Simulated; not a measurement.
# ZnCr₂Se₄: magnetic order against temperature

ZnCr₂Se₄, cubic, space group Fd3̄m (No. 227); a = 10.440 Å. Classical Heisenberg spins (864 of them), simulated by Monte Carlo with exchange couplings computed with PBE with a Hubbard term (U − J = 3.5 eV on Cr, a chosen value on which the result depends).

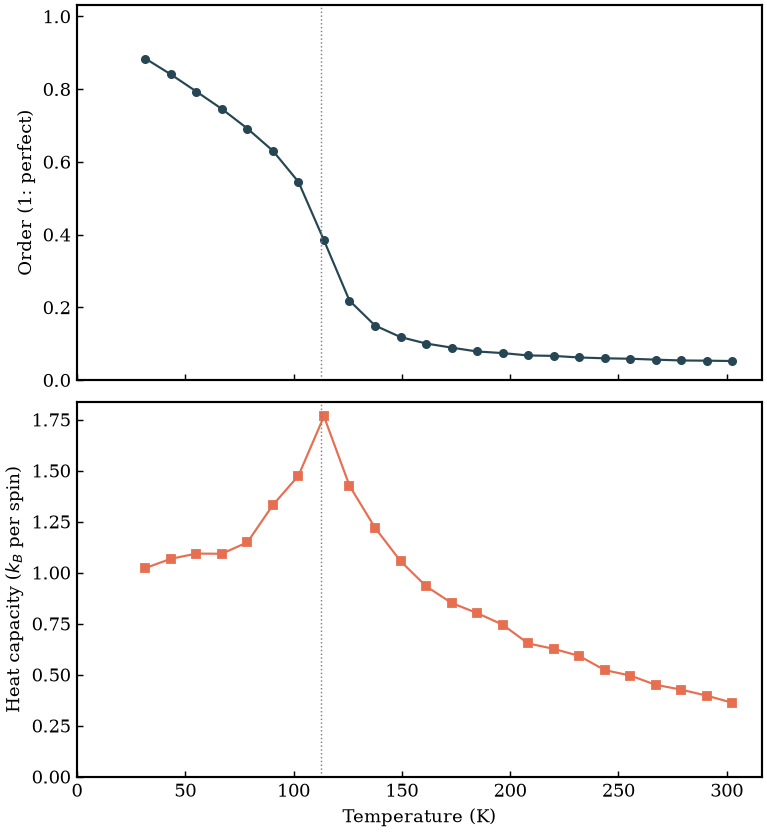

The heat capacity peaks near 113 K, where the ferromagnetic order breaks down; the grid of temperatures makes this uncertain by some 12 K. Mean-field theory with the same couplings puts the transition at 257 K, about 130 % higher, because it leaves out the fluctuations of neighbouring spins. Couplings and temperature belong to the order that was computed; the real material may order differently. Above the peak a little order remains because the simulated piece of crystal is finite, and the scatter of the points is statistical. Towards low temperature the heat capacity tends to one k_B per spin, not to zero: the spins are classical vectors.

Measured cost: 43 min on 4 threads of Arm Neoverse V1, shared host (SCF, exchange couplings and bands, from a saved state, PBE+U, spin-polarised, ZnCr2Se4, 14 atoms, k-mesh 6×6×6, cutoff 420 eV). The earlier runs whose files it reads are not counted.
